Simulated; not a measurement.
C₂H₁₀AsB: single-point calculation

C₂H₁₀AsB, computed with RKS PBE-QIDH (frozen core)/def2-TZVPP.

The geometry is the product side of a reaction. The reaction was set up to form B1–As6 and H2–H5 and to break B1–H2 and H5–As6 (atoms counted from 1 in the order of the input); sticks are drawn by distance alone. The geometry comes from this level: PBE0-D4/def2-TZVP.

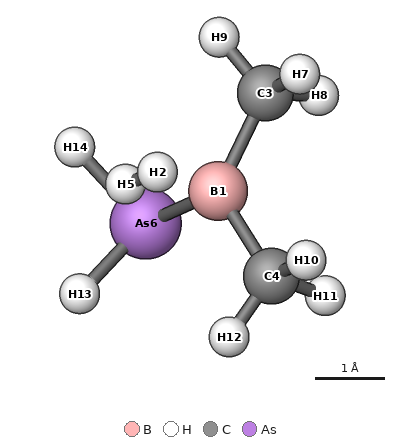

Fig. 1: The structure as given in the input (ball-and-stick view, seen at a tilt; atoms are numbered from 1 in the order of the input). Bond lengths as drawn: As–B 2.09 Å, As–H 1.52 Å, B–C 1.59 Å, C–H 1.09 to 1.10 Å and H–H 0.81 Å.

## Input
```yaml
crystal:
  periodic: [false, false, false]
  atoms:
    - {symbol: B, position_ang: [-0.018862, 0.018194, 0.015230]}
    - {symbol: H, position_ang: [-1.022289, 0.564124, -0.999819]}
    - {symbol: C, position_ang: [0.593196, 1.420481, 0.449625]}
    - {symbol: C, position_ang: [-1.074940, -0.720697, 0.947146]}
    - {symbol: H, position_ang: [-0.505982, 0.074104, -1.377220]}
    - {symbol: As, position_ang: [1.405423, -1.281238, -0.801814]}
    - {symbol: H, position_ang: [-0.160811, 2.122264, 0.819655]}
    - {symbol: H, position_ang: [1.283557, 1.239954, 1.281021]}
    - {symbol: H, position_ang: [1.169940, 1.921493, -0.332245]}
    - {symbol: H, position_ang: [-1.854660, -0.052754, 1.326392]}
    - {symbol: H, position_ang: [-0.538289, -1.100401, 1.823634]}
    - {symbol: H, position_ang: [-1.561279, -1.581801, 0.481387]}
    - {symbol: H, position_ang: [0.474632, -2.169202, -1.617564]}
    - {symbol: H, position_ang: [1.810564, -0.454626, -2.015429]}
basis:
  gaussian: {orbitals: def2-TZVPP}
hamiltonian: {xc: {name: PBE-QIDH}}
```

Launched with:
```bash
dft run in.yaml --threads 8 --pin off --events-out ev --progress --plain --max-ram 19148MiB
```

## What the program printed
```
Functional definition: PBE-QIDH
  name "PBE-QIDH"
  cite "Brémond, Sancho-García, Pérez-Jiménez & Adamo, J. Chem. Phys. 141, 031101 (2014) doi:10.1063/1.4890314"
  cite "Perdew, Burke & Ernzerhof, Phys. Rev. Lett. 77, 3865 (1996) doi:10.1103/PhysRevLett.77.3865"
  parameter a = 3^(-1/3)
  parameter c = 1/3
  exchange = (1 - a)*pbe_x + a*exact_x
  correlation = (1 - c)*pbe_c + c*(mp2_os + mp2_ss)
1631 factors; integrals over basis functions are off by at most 7.6e-4 eV
mean field evaluation 1: about -63721.5667 eV, gradient 4.5e1 eV
mean field evaluation 2: about -63721.6905 eV, gradient 4.5e1 eV
mean field evaluation 4: about -63726.6949 eV, gradient 2.9e0 eV
mean field evaluation 8: about -63726.7307 eV, gradient 1.8e-1 eV
mean field evaluation 16: about -63726.7309 eV, gradient 5.1e-5 eV
mean field -63726.73087970 eV, -2341.9141642995 hartree, gradient 9.2e-6 eV, S^2 0.000000; 0 other end points of the search recorded, 0 dependent functions left out
12 core orbitals not correlated: weight in the atoms' cores, before any rotation towards them, 1.000 or more for the frozen orbitals, at most 0.000 for the correlated occupied ones
reference -63726.73089353 eV, -2341.9141648077 hartree; 18, 18 occupied and 251, 251 virtual orbitals, 1631 factors
second order -24.04121567 eV of doubles, -0.00000000 eV of singles
Total energy: -63734.74463209 eV, -2342.2086642677 hartree
```

## Results in brief

- outcome: converged
- total energy: −63734.7446 eV
- mean-field energy: −63726.7309 eV
- SCF solution under orbital rotations: stable
- hardware: 8 threads of Intel Xeon @ 2.50GHz, 180 GiB of memory available, shared host
- wall time: 11 s (CPU time 57 s)
- peak memory: 0.86 GiB
